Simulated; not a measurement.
**Sr2YReO6: one candidate structure**

Aim: relax Sr2YReO6 from this start, structure reported for this formula (Fm-3m, No. 225), and see where it ends.

The COD entry's cell or inner coordinates are ideal or old and differ from later refinements, so a difference from it is no clean test against experiment.

Method: DFT PBE, scalar-relativistic, plane waves, PAW.

## (1) The structure to begin with

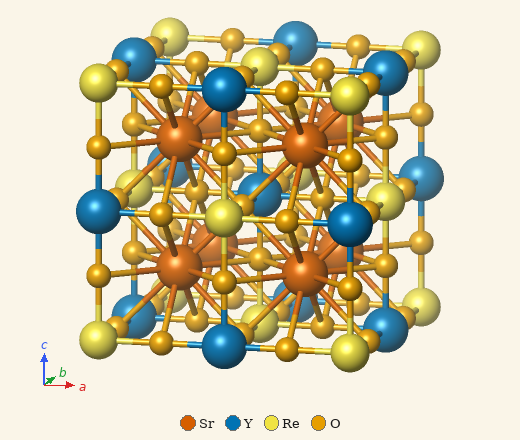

The starting structure, seen slightly off an axis (strontium orange, yttrium blue, rhenium yellow, oxygen amber). Atoms on the faces are drawn again on the opposite ones. The cell drawn here is the conventional one.

Structure file:

```
Sr Y Re O
1.0
     0.00000    4.09850    4.09850
     4.09850    0.00000    4.09850
     4.09850    4.09850    0.00000
Sr Y Re O
2 1 1 6
Direct
  0.25000 0.25000 0.25000
  0.75000 0.75000 0.75000
  0.50000 0.50000 0.50000
  0.00000 0.00000 0.00000
  0.75000 0.25000 0.25000
  0.25000 0.75000 0.25000
  0.25000 0.75000 0.75000
  0.75000 0.25000 0.75000
  0.25000 0.25000 0.75000
  0.75000 0.75000 0.25000
```

## (2) Quick check of gap, pressure and forces

File input.yaml:

```yaml
crystal:
  lattice:
    - [0.0, 4.0985, 4.0985]
    - [4.0985, 0.0, 4.0985]
    - [4.0985, 4.0985, 0.0]
  atoms:
    - { symbol: Sr, position: [0.25, 0.25, 0.25] }
    - { symbol: Sr, position: [0.75, 0.75, 0.75] }
    - { symbol: "Y", position: [0.5, 0.5, 0.5] }
    - { symbol: Re, position: [0.0, 0.0, 0.0], spin: 1.0 }
    - { symbol: O, position: [0.75, 0.25, 0.25] }
    - { symbol: O, position: [0.25, 0.75, 0.25] }
    - { symbol: O, position: [0.25, 0.75, 0.75] }
    - { symbol: O, position: [0.75, 0.25, 0.75] }
    - { symbol: O, position: [0.25, 0.25, 0.75] }
    - { symbol: O, position: [0.75, 0.75, 0.25] }
basis:
  ecutwfc: 420
kpoints:
  mp_grid: { grid: [4, 4, 4] }
hamiltonian:
  xc: pbe
scf:
  occupations: { method: gaussian, width: 0.1 }
  lower_state_search: "off"
output:
  forces: true
  stress: true
  eigenvalues: true
  populations: true
magnetization:
  spin_polarized: true
```

On the command line:

```bash
dft run input.yaml --threads 1 --pin off --max-ram 2560MiB --backend cpu --events-out ev --progress --plain --runs-dir out
```

The log of the run, shortened:

```text
[...]
SCF converged after 13 iterations
Magnetization: 1.9990 μB (41.9995 up, 40.0005 down)
Absolute magnetization: 2.0951 μB (∫|ρ↑−ρ↓|, with the PAW one-centre terms)
Spin contamination: 0.0167 ħ² per cell (⟨S²⟩ above its minimum at these occupations)
[...]
Free energy (F): -25219.291266 eV
[...]
E sigma→0 (E₀):  -25219.285376 eV
Entropy (-TS):   -0.011781 eV (-1.178 meV/atom)
Fermi energy:    11.363221 eV
[...]
--- Forces (eV/Å), atoms counted from 1 ---
  atom   1  Sr     0.00000000     0.00000000    -0.00000000
  atom   2  Sr     0.00000000    -0.00000000    -0.00000000
  atom   3  Y      0.00000000     0.00000000    -0.00000000
  atom   4  Re    -0.00000000     0.00000000    -0.00000000
  atom   5  O     -4.59775726     0.00000000     0.00000000
  atom   6  O      0.00000000    -4.59775726     0.00000000
  atom   7  O      4.59775726     0.00000000    -0.00000000
  atom   8  O     -0.00000000     4.59775726    -0.00000000
[...]
--- Stress (GPa, compression-positive) ---
        6.266310       0.000000       0.000000
        0.000000       6.266310      -0.000000
        0.000000      -0.000000       6.266310
  P = ⅓ Tr σ = 6.2663 GPa (62.663 kbar)
--- Band table (eV; the first three rows and the last of 16) ---
[...]
--- Löwdin populations: 10 sites ---
  site symbol       q [e]    m [muB]
     0     Sr      8.2451     0.0088
     1     Sr      8.2451     0.0088
     2      Y     10.4120     0.0792
     3     Re     13.4740     1.5858
     4      O      6.8241     0.0447
     5      O      6.8241     0.0447
     6      O      6.8241     0.0447
     7      O      6.8241     0.0447
     8      O      6.8241     0.0447
     9      O      6.8241     0.0447
  spilling = 0.008281 (of n_electrons = 82.000000)
```

Run time: 9.7 s. Hardware: 1 thread of Arm Neoverse V2, shared host; peak memory 0.46 GiB.

By site:

```
atom  moment in the atom's sphere (μB)  Löwdin electrons
 Sr1                              0.01              8.25
 Sr2                              0.01              8.25
  Y3                              0.01             10.41
 Re4                              0.99             13.47
  O5                              0.04              6.82
  O6                              0.04              6.82
  O7                              0.04              6.82
  O8                              0.04              6.82
  O9                              0.04              6.82
 O10                              0.04              6.82
```

The Löwdin counts miss 0.68 of the 82 electrons, which the atomic orbitals do not span, so they are no charges.

The probe gives pressure 6.3 GPa, largest force 4.60 eV/Å, gap on this mesh none (metal). With stress or forces this large, a rough relaxation on a coarse mesh goes ahead of the careful one.

## (3) Coarse relaxation

Edit input.yaml of step 2 so:

```diff
@@ -9,3 +9,3 @@
     - { symbol: "Y", position: [0.5, 0.5, 0.5] }
-    - { symbol: Re, position: [0.0, 0.0, 0.0], spin: 1.0 }
+    - { symbol: Re, position: [0.0, 0.0, 0.0], spin: 1.09 }
     - { symbol: O, position: [0.75, 0.25, 0.25] }
@@ -32 +32,6 @@
   spin_polarized: true
+relax:
+  adjacent_minimum: "off"
+  f_tol: 0.04
+  max_steps: 70
+  cell: { stress_tol: 0.4 }
```

On the command line:

```bash
dft run input.yaml --threads 1 --pin off --max-ram 2560MiB --backend cpu --events-out ev --progress --plain --runs-dir out
```

The log of the run:

```text
Warning: RAYON_NUM_THREADS=1 ignored (pool sized by the plan → 1); use --threads N
Engine: dft, aarch64-unknown-linux-gnu
Pseudopotentials: kind: paw
Pseudopotential: Sr, paw, valence charge 10, recommended cutoff 420 eV (normal), Sr.paw
Pseudopotential: Y, paw, valence charge 11, recommended cutoff 420 eV (normal), Y.paw
Pseudopotential: Re, paw, valence charge 15, recommended cutoff 420 eV (normal), Re.paw
Pseudopotential: O, paw, valence charge 6, recommended cutoff 420 eV (normal), O.paw
Functional definition: PBE
  parameter kappa = 0.804
  parameter beta = 0.06672455060314922
  exchange = pbe_x(kappa = kappa, mu = beta*pi^2/3)
  correlation = pbe_c(beta = beta)
Crystal: 10 atoms, lattice volume = 137.691 Å³
Basis set: ecut = 420 eV, 2733 PW (Γ), exchange–correlation on 80×80×80 points (8 copies of the dense FFT grid, shifted against one another)
Bands: 52, of which v1, the nominal top of the filled ones, is band 41 counted from 1 (40 counted from 0)
Symmetry: 48 space group operations
Space group: Fm-3m (ITA 225), of the structure as read, at distance tolerance 5.2e-5 Å
Magnetic group: BNS 225.116 (UNI 1618), of the structure as read, at distance tolerance 5.2e-5 Å
k-points: 8 of 64
Non-local potential: Sr, projectors of the file, l = 0: 3, l = 1: 2, l = 2: 2
Non-local potential: Y, projectors of the file, l = 0: 3, l = 1: 2, l = 2: 2, l = 3: 1
Non-local potential: Re, projectors of the file, l = 0: 3, l = 1: 2, l = 2: 2, l = 3: 1
Non-local potential: O, projectors of the file, l = 0: 2, l = 1: 2, l = 2: 1
PAW form: soft (Blöchl's): semilocal exchange-correlation on the pseudo side does not see the compensation charge
PAW one-centre angular grid: Sr, 110 points (default); XC on 64 Gauss nodes
PAW one-centre angular grid: Y, 590 points (default); XC on 64 Gauss nodes
PAW one-centre angular grid: Re, 590 points (default); XC on 64 Gauss nodes
PAW one-centre angular grid: O, 110 points (default); XC on 64 Gauss nodes
Initial density: superposition of atomic densities (chi_scale 0.1, normalization cell, long waves kept (reshape's long-wave potential 0.00 eV rms))
Starting moments: Σ|m| = 1.09 μB on 1 of 10 sites
Initial wavefunctions: pseudopotential atomic-orbital guess
Functional: x = pbe(κ = 0.804, μ = 0.2195149727645171), c = pbe(β = 0.06672455060314922)
SCF iter   1: F=—  HF=-25222.245904 eV  |F-HF|=—  |Δ(HF+E_count)|=         —  Δρ=4.01e-2 (↑4.01e-2 ↓3.28e-2)  dr2=1.50e1  dr2_m=2.01e-1  M=0.793 μB ∫|m|=0.832 μB  β_m=0.30  ethr=3.10e-3  ⟨swp⟩=11.4  Hψ=4342  notcnv=0
preconditioner: auto → Kerker (q_TF=auto, 2.503 Å⁻¹)  [metal: Δε(μ)=0.062 eV  Ē_g=14.599 eV  σ=0.100 eV  W_gap=0.34  n_scr=26 (ndim 8)  ℏωp=26.1 eV  f_vac=0.000  D(μ)=7.02/eV (n_scr^D=58)]
spin=Collinear: Kerker preconditioning applied to the charge; magnetization (m = ρ↑ − ρ↓) channel mixes plain (no charge-response kernel on spin).
SCF iter   2: F=—  HF=-25220.649136 eV  |F-HF|=—  |Δ(HF+E_count)|=    1.60e0  Δρ=2.60e-2 (↑2.60e-2 ↓2.46e-2)  dr2=6.93e0  dr2_m=8.01e-2  M=1.035 μB ∫|m|=1.065 μB  β_m=0.30  ethr=3.10e-3  ⟨swp⟩=2.8  Hψ=1294  notcnv=0  defer=44
SCF iter   3: F=—  HF=-25219.251762 eV  |F-HF|=—  |Δ(HF+E_count)|=    1.40e0  Δρ=1.05e-2 (↑1.05e-2 ↓1.04e-2)  dr2=4.92e-1  dr2_m=5.24e-2  M=1.338 μB ∫|m|=1.364 μB  β_m=1.00  ethr=3.10e-3  ⟨swp⟩=4.6  Hψ=2436  notcnv=0  defer=51
SCF iter   4: F=—  HF=-25219.239419 eV  |F-HF|=—  |Δ(HF+E_count)|=   1.23e-2  Δρ=7.23e-3 (↑7.23e-3 ↓6.45e-3)  dr2=1.07e-1  dr2_m=2.48e-2  M=1.643 μB ∫|m|=1.683 μB  β_m=1.00  ethr=6.00e-4  ⟨swp⟩=3.1  Hψ=1671  notcnv=0  defer=50
SCF iter   5: F=—  HF=-25219.257765 eV  |F-HF|=—  |Δ(HF+E_count)|=   1.83e-2  Δρ=4.59e-3 (↑4.59e-3 ↓4.07e-3)  dr2=4.38e-2  dr2_m=1.03e-2  M=1.833 μB ∫|m|=1.890 μB  β_m=1.00  ethr=1.31e-4  ⟨swp⟩=2.4  Hψ=1275  notcnv=0  defer=50
SCF iter   6: F=—  HF=-25219.276537 eV  |F-HF|=—  |Δ(HF+E_count)|=   1.88e-2  Δρ=2.28e-3 (↑2.28e-3 ↓2.17e-3)  dr2=5.90e-3  dr2_m=3.77e-3  M=1.953 μB ∫|m|=2.022 μB  β_m=1.00  ethr=5.34e-5  ⟨swp⟩=2.0  Hψ=1377  notcnv=0  defer=50
SCF iter   7: F=—  HF=-25219.286228 eV  |F-HF|=—  |Δ(HF+E_count)|=   9.69e-3  Δρ=1.71e-3 (↑9.55e-4 ↓1.71e-3)  dr2=8.79e-3  dr2_m=8.18e-4  M=1.994 μB ∫|m|=2.072 μB  β_m=0.30  ethr=7.20e-6  ⟨swp⟩=2.0  Hψ=1381  notcnv=0  defer=50
Mixer restart at iter 7: flushing history
spin-set hold released at iteration 7 (site moments contracting): the magnetisation degrees of freedom join the quasi-Newton model from the next iteration; the mixer history was flushed
SCF iter   8: F=—  HF=-25219.287988 eV  |F-HF|=—  |Δ(HF+E_count)|=   1.76e-3  Δρ=9.64e-4 (↑5.72e-4 ↓9.64e-4)  dr2=1.67e-3  dr2_m=5.05e-4  M=1.995 μB ∫|m|=2.076 μB  β_m=0.49  ethr=7.20e-6  ⟨swp⟩=2.1  Hψ=1068  notcnv=0  defer=50
SCF iter   9: F=—  HF=-25219.290856 eV  |F-HF|=—  |Δ(HF+E_count)|=   2.87e-3  Δρ=3.91e-4 (↑3.21e-4 ↓3.91e-4)  dr2=2.60e-4  dr2_m=1.17e-4  M=1.998 μB ∫|m|=2.083 μB  β_m=0.62  ethr=2.04e-6  ⟨swp⟩=2.4  Hψ=1180  notcnv=0  defer=50
SCF iter  10: F=—  HF=-25219.291340 eV  |F-HF|=—  |Δ(HF+E_count)|=   4.85e-4  Δρ=9.50e-5 (↑9.50e-5 ↓8.62e-5)  dr2=4.69e-5  dr2_m=4.37e-6  M=1.999 μB ∫|m|=2.087 μB  β_m=0.81  ethr=3.17e-7  ⟨swp⟩=2.0  Hψ=1292  notcnv=0  defer=50
SCF iter  11: F=—  HF=-25219.291265 eV  |F-HF|=—  |Δ(HF+E_count)|=   7.59e-5  Δρ=2.59e-5 (↑2.26e-5 ↓2.59e-5)  dr2=6.53e-6  dr2_m=3.36e-8  M=1.999 μB ∫|m|=2.088 μB  β_m=0.90  ethr=5.72e-8  ⟨swp⟩=2.1  Hψ=1109  notcnv=0  defer=50
SCF iter  12: F=—  HF=-25219.291266 eV  |F-HF|=—  |Δ(HF+E_count)|=   1.53e-6  Δρ=9.17e-6 (↑7.10e-6 ↓9.17e-6)  dr2=3.35e-7  dr2_m=4.90e-8  M=1.999 μB ∫|m|=2.088 μB  β_m=0.95  ethr=7.96e-9  ⟨swp⟩=2.0  Hψ=1084  notcnv=0  defer=50
iter 13 did not close the SCF: its close was put off until two iterations running show no level that it waits for move by more than its bar (scf_convergence_deferred on its scf_iter line)
SCF iter  13: F=-25219.291266 eV  HF=-25219.291266 eV  |F-HF|=1.59e-8  |Δ(HF+E_count)|=   2.73e-8  Δρ=1.71e-6 (↑1.63e-6 ↓1.71e-6)  dr2=2.61e-8  dr2_m=1.07e-9  M=1.999 μB ∫|m|=2.088 μB  β_m=0.98  ethr=1.22e-10  ⟨swp⟩=14.9  Hψ=4152  notcnv=0
iter 14 did not close the SCF: its close was put off until two iterations running show no level that it waits for move by more than its bar (scf_convergence_deferred on its scf_iter line)
SCF iter  14: F=-25219.291266 eV  HF=-25219.291266 eV  |F-HF|=9.60e-10  |Δ(HF+E_count)|=   6.66e-9  Δρ=5.35e-7 (↑5.26e-7 ↓5.35e-7)  dr2=1.91e-9  dr2_m=1.11e-10  M=1.999 μB ∫|m|=2.088 μB  β_m=0.99  ethr=3.19e-11  ⟨swp⟩=1.9  Hψ=2526  notcnv=0
SCF iter  15: F=-25219.291266 eV  HF=-25219.291266 eV  |F-HF|=2.91e-11  |Δ(HF+E_count)|=  4.44e-10  Δρ=1.83e-7 (↑1.36e-7 ↓1.83e-7)  dr2=1.09e-10  dr2_m=1.71e-11  M=1.999 μB ∫|m|=2.088 μB  ethr=2.33e-12  ⟨swp⟩=1.0  Hψ=2115  notcnv=0
SCF 1 converged in 15 iterations: F = -25219.291266 eV  dr2 = 1.09e-10
relax step   1: F+E_penalty+E_count = -25219.29126606 eV  Δ(F+E_penalty+E_count) = +0.000e0 eV  max|allowed force component| = 4.598e0 eV/Å  Δτ_max = 0.0000 Å  P = +6.266 GPa  Ω = 137.691 Å³  (15 SCF iters, dr2 threshold 1.00e-7 eV, accepted)
[... 21 lines left out ...]
relax step   2: F+E_penalty+E_count = -25220.93500010 eV  Δ(F+E_penalty+E_count) = -1.644e0 eV  max|allowed force component| = 4.992e-1 eV/Å  Δτ_max = 0.1340 Å  P = -0.490 GPa  Ω = 144.554 Å³  energy of the carried Pulay correction = -2.090e-2 eV  (10 SCF iters, dr2 threshold 1.00e-6 eV, accepted)
[... 13 lines left out ...]
relax step   3: F+E_penalty+E_count = -25220.95933310 eV  Δ(F+E_penalty+E_count) = -2.433e-2 eV  max|allowed force component| = 2.287e-2 eV/Å  Δτ_max = 0.0133 Å  P = -0.515 GPa  Ω = 144.030 Å³  energy of the carried Pulay correction = -1.934e-2 eV  (7 SCF iters, dr2 threshold 1.00e-6 eV, accepted)
[... 14 lines left out ...]
relax step   4: F+E_penalty+E_count = -25220.96202576 eV  Δ(F+E_penalty+E_count) = -2.693e-3 eV  max|allowed force component| = 7.440e-4 eV/Å  Δτ_max = 0.0012 Å  P = +0.077 GPa  Ω = 143.432 Å³  energy of the carried Pulay correction = -1.755e-2 eV  (7 SCF iters, dr2 threshold 6.63e-7 eV, accepted)
[... 13 lines left out ...]
relax step   5: F+E_penalty+E_count = -25220.98454324 eV  Δ(F+E_penalty+E_count) = -2.252e-2 eV  max|allowed force component| = 1.410e-3 eV/Å  Δτ_max = 0.0000 Å  P = +0.358 GPa  Ω = 143.432 Å³  stress off target by 3.58e-1 GPa  SCF on the basis re-selected at this cell (its energy is not comparable with the rows above)  (6 SCF iters)
basis re-selected at this cell: Δ(F+E_penalty+E_count) = -2.252e-2 eV, ΔP = +0.281 GPa vs the last step (what re-selecting the basis moved, of the pressure what is left beyond the Pulay correction that the steps carried, after the strain that the cell walked since its last selection, with what the two solves' SCF thresholds leave and, on support functions, any second-order correction that the steps lacked; it is no measure of the basis error at this ecutwfc). This SCF's stress stands 3.58e-1 GPa from its target on what of the cell is left free (relax.cell.stress_tol is 4.00e-1 GPa) and its largest allowed force component is 1.41e-3 eV/Å (relax.f_tol is 4.00e-2 eV/Å): within both
SCF converged after 6 iterations
an eigenvalue changed by more than its tolerance at an iteration that met the thresholds in force, so the SCF went on 1 time: the last check found none over its tolerance
Magnetization: 1.6968 μB (41.8484 up, 40.1516 down)
Absolute magnetization: 1.7577 μB (∫|ρ↑−ρ↓|, with the PAW one-centre terms)
Spin contamination: 0.0090 ħ² per cell (⟨S²⟩ above its minimum at these occupations)
Per-site moments (μB) at R_I (Å): [(0.012993113083836624, 1.2128738946887387), (0.012993113083836735, 1.2128738946887383), (0.017576310192951593, 0.906837909926486), (0.7328936537611297, 0.8069705460122966), (0.030294549743606285, 0.8069705460122966), (0.03029454974360632, 0.8069705460122966), (0.0302945497436063, 0.8069705460122966), (0.030294549743606358, 0.8069705460122966), (0.03029454974360643, 0.8069705460122967), (0.03029454974360639, 0.8069705460122966)]
Free energy (F): -25220.984543 eV
Harris-Foulkes:  -25220.984543 eV  (|F-HF|=8.00e-11)
Internal energy: -25220.963633 eV  (E = F + TS)
E sigma→0 (E₀):  -25220.974088 eV
Entropy (-TS):   -0.020910 eV (-2.091 meV/atom)
Fermi energy:    11.578900 eV
--- Per-component energies (eV) ---
  E_band       = -453.677338
  E_kinetic    = 2388.815506
  E_local      = -5289.937633  (includes V_loc(G=0)·N_el)
  E_nonlocal   = 787.903514
  E_hartree    = 1773.287014
  E_xc         = -1370.170134
  E_vxc        = -1396.583302  (∫ρ·V_xc dr)
  E_paw        = -17820.750967  (= ΣΔE_a)
  E_vpaw       = -490.463851  (= ΣTr[D̂ρ^β])
  E_aug_tail   = 0.014465  (compensation charges beyond the density's cutoff)
  E_ewald      = -5690.125398
  E_smearing   = -0.020910  (= −TS)
  E_closure    = 0.000000  (closes the sum)
  Σ components = -25220.984543   (vs F -25220.984543, Δ=0.00e0)
--- Forces (eV/Å), atoms counted from 1 ---
  atom   1  Sr    -0.00000000    -0.00000000    -0.00000000
  atom   2  Sr     0.00000000     0.00000000     0.00000000
  atom   3  Y      0.00000000    -0.00000000    -0.00000000
  atom   4  Re     0.00000000    -0.00000000    -0.00000000
  atom   5  O     -0.00140970    -0.00000000    -0.00000000
  atom   6  O     -0.00000000    -0.00140970     0.00000000
  atom   7  O      0.00140970     0.00000000     0.00000000
  atom   8  O      0.00000000     0.00140970    -0.00000000
  atom   9  O     -0.00000000     0.00000000    -0.00140970
  atom  10  O      0.00000000    -0.00000000     0.00140970
  max |Σ_I F_I| component: 1.13e-17 eV/Å
--- Stress (GPa, compression-positive) ---
        0.358057      -0.000000      -0.000000
       -0.000000       0.358057       0.000000
       -0.000000       0.000000       0.358057
  P = ⅓ Tr σ = 0.3581 GPa (3.581 kbar)
--- Band table (eV; the first three rows and the last of 16) ---
  k-point 0 ↑: bands = ["-70.7144", "-32.7032", "-32.7032", "-32.7032", "-30.0727", "-24.4234", "-24.4000", "-10.7743", "-10.7743", "-10.7743", "-8.1489", "-7.4835", "-7.4835", "-6.5075", "-6.5075", "-6.5075", "-6.4790", "-6.4790", "-6.4790", "-6.2554", "-6.2554", "-6.2554", "4.3401", "4.3401", "4.4693", "4.8623", "4.8623", "4.8623", "6.8175", "6.8175", "6.8175", "7.9125", "7.9125", "7.9125", "8.4661", "8.4661", "8.4661", "8.9169", "8.9169", "8.9169", "10.7398", "10.7398", "10.7398", "13.5067", "13.9927", "13.9927", "15.1790", "15.1790", "15.1790", "15.5615", "15.5615", "15.5615"]
[... 3 lines left out ...]
--- Relaxed structure (4 steps of the walk, 4 accepted, 1 SCFs on fresh bases) ---
  F+E_penalty+E_count = -25220.98454324 eV   max|allowed force component| = 1.410e-3 eV/Å   (the final SCF, on the basis selected at the relaxed cell)
  cell:  # Å, volume = 143.4316 Å³
    - [-1.3247967285528532e-33, 4.1546871659122, 4.1546871659122]
    - [4.1546871659122, -7.388289447698604e-34, 4.1546871659122]
    - [4.1546871659122, 4.1546871659122, -7.897826650988165e-34]
  atoms:
    - { symbol: Sr, position: [0.25, 0.25, 0.25] }
    - { symbol: Sr, position: [0.7500000000000001, 0.7500000000000001, 0.7500000000000001] }
    - { symbol: Y, position: [0.5, 0.5, 0.5] }
    - { symbol: Re, position: [9.443947189882277e-19, 2.724724259265757e-19, -9.49685445705249e-19] }
    - { symbol: O, position: [0.7645680463251485, 0.23543195367485154, 0.23543195367485148] }
    - { symbol: O, position: [0.23543195367485154, 0.7645680463251485, 0.23543195367485148] }
    - { symbol: O, position: [0.23543195367485148, 0.7645680463251485, 0.7645680463251485] }
    - { symbol: O, position: [0.7645680463251485, 0.23543195367485148, 0.7645680463251485] }
    - { symbol: O, position: [0.23543195367485154, 0.23543195367485154, 0.7645680463251485] }
    - { symbol: O, position: [0.7645680463251485, 0.7645680463251485, 0.23543195367485148] }
--- Löwdin populations: 10 sites ---
  site symbol       q [e]    m [muB]
     0     Sr      8.2585     0.0182
     1     Sr      8.2585     0.0182
     2      Y     10.3132     0.1054
     3     Re     13.4052     1.2333
     4      O      6.8449     0.0422
     5      O      6.8449     0.0422
     6      O      6.8449     0.0422
     7      O      6.8449     0.0422
     8      O      6.8449     0.0422
     9      O      6.8449     0.0422
  spilling = 0.008479 (of n_electrons = 82.000000)
```

Run time: 42 s. Hardware: 1 thread of Arm Neoverse V2, shared host; peak memory 0.51 GiB.

The steps of the relaxation:

| step | E - E(step 1) (eV/cell) | largest force component (eV/Å) | pressure (GPa) | volume (Å³) |
| --- | --- | --- | --- | --- |
| 1 | 0.0000 | 4.5978 | 6.27 | 137.69 |
| 2 | -1.6437 | 0.4992 | -0.49 | 144.55 |
| 3 | -1.6681 | 0.0229 | -0.51 | 144.03 |
| 4 | -1.6708 | 0.0007 | 0.08 | 143.43 |
| 5 | -1.6933 | 0.0014 | 0.36 | 143.43 |

Step 1 is the start. Step 5 repeats the geometry before it on a plane-wave basis chosen anew for that cell, so its energy need not be comparable with the rows above.

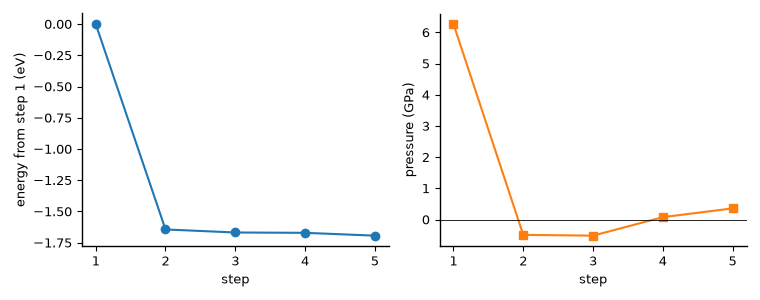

Energy and pressure along the relaxation.

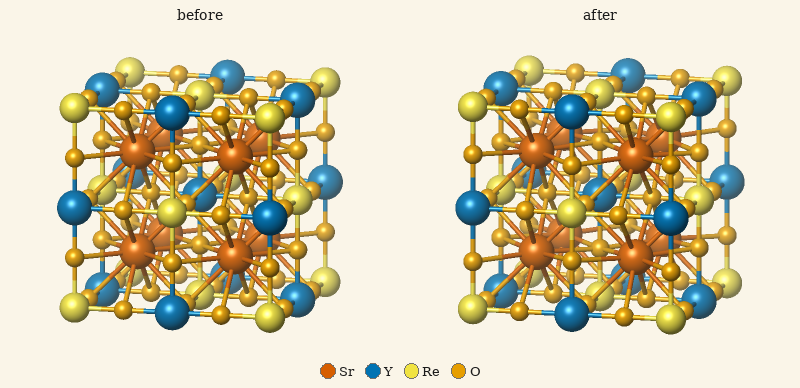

Before and after, at one scale.

Lengths and angles in the start's conventional setting:

|  | before | after | change |
| --- | --- | --- | --- |
| a (Å) | 8.197 | 8.309 | +1.4 % |
| b (Å) | 8.197 | 8.309 | +1.4 % |
| c (Å) | 8.197 | 8.309 | +1.4 % |
| volume (Å³/atom) | 13.77 | 14.34 | +4.2 % |
| shortest distance (Å) | 2.049 | 1.956 | -4.5 % |
| space group (0.01 Å) | Fm-3m | Fm-3m | same |

The run keeps the 48 symmetry operations of the start, so it could not have lowered the symmetry.

By site:

```csv
atom,moment in the atom's sphere (μB),Löwdin electrons
Sr1,0.01,8.26
Sr2,0.01,8.26
Y3,0.02,10.31
Re4,0.73,13.41
O5,0.03,6.84
O6,0.03,6.84
O7,0.03,6.84
O8,0.03,6.84
O9,0.03,6.84
O10,0.03,6.84
```

The Löwdin counts miss 0.70 of the 82 electrons, which the atomic orbitals do not span, so they are no charges.

[end of part 1 of 2]
